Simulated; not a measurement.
# Valence spectra of MoTe₂ from ultraviolet to X-rays

MoTe₂ (space group P6₃/mmc, No. 194), with a = 3.518 Å and c = 13.974 Å. A PBE calculation by the program (a plane-wave cutoff of 420 eV and 12 × 12 × 2 k-points); the density of states was taken on 12 × 12 × 4 k-points. Each shell's density of states is weighted with its atomic cross section and its angular factor (unpolarised light, analyser at 45°) and broadened (Gaussian of 0.1 eV, Lorentzian of 0.2 eV growing by 0.03 eV per eV of depth).

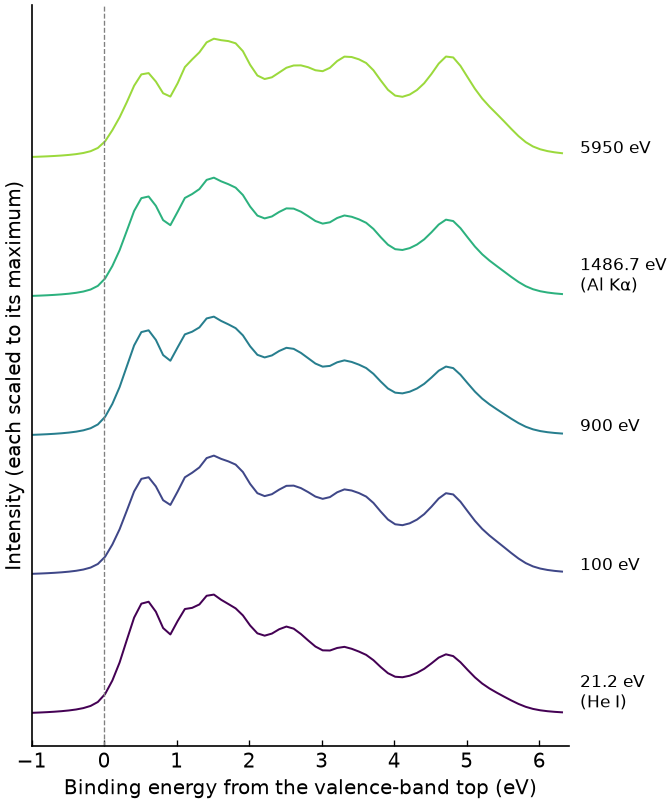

Shares of the plotted intensity:

| photon energy | Te 5p (%) | Mo 4d (%) | Te 5s (%) |
| --- | --- | --- | --- |
| 21.2 eV (He I) | 25 | 75 | 0 |
| 100 eV | 53 | 41 | 4 |
| 900 eV | 38 | 59 | 3 |
| 1486.7 eV (Al Kα) | 49 | 47 | 3 |
| 5950 eV | 76 | 15 | 8 |

Te 5p gives 25 % of the plotted intensity at 21.2 eV and 76 % at 5950 eV. Another strong line lies outside the plot: Te 5s at 10.8 eV (with 100, 1486.7 and 5950 eV photons).

The levels are Kohn–Sham ones, so measured peaks can lie elsewhere, and satellites and background are missing. The run has no spin–orbit coupling, which matters for Te.

Cost of the run (SCF, fields at the nuclei and DOS, PBE, Te2Mo, 6 atoms, k-mesh 12×12×2, cutoff 420 eV, dense mesh 12×12×4): 11 s of wall time on 8 threads of Arm Neoverse N1, shared host.
